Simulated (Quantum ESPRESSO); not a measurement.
# FeO: crystal structure

Wuestite (FeO) (space group Fm3̄m, No. 225), with a = 4.300 Å. Cell and atoms were relaxed with PBE in Quantum ESPRESSO.

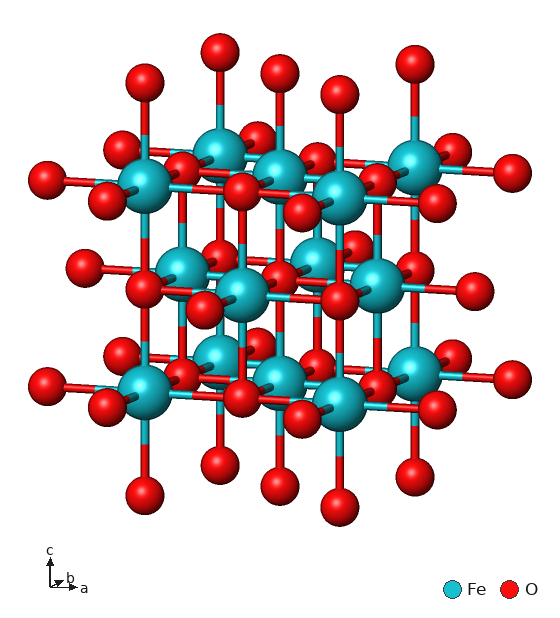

Atoms beyond the cell are drawn where they complete the neighbours of those inside.

Each Fe has six O neighbours, 2.15 Å away, at the corners of a regular octahedron. The FeO₆ octahedra share edges and corners with one another. Each O is bound to six Fe. The bonds link all atoms into one three-dimensional net.

The conventional cell holds 4 formula units in 79.5 Å³, which makes a density of 6.00 g/cm³.

Cost of the run (Quantum ESPRESSO's pw.x, cell relaxation, PBE, spin-polarised, FeO, 2 atoms, k-mesh 8×8×8, cutoff 884.4 eV): 44 s of wall time on 4 MPI ranks of Arm Neoverse V1, shared host.

[This study's Quantum ESPRESSO runs used version 7.5.]
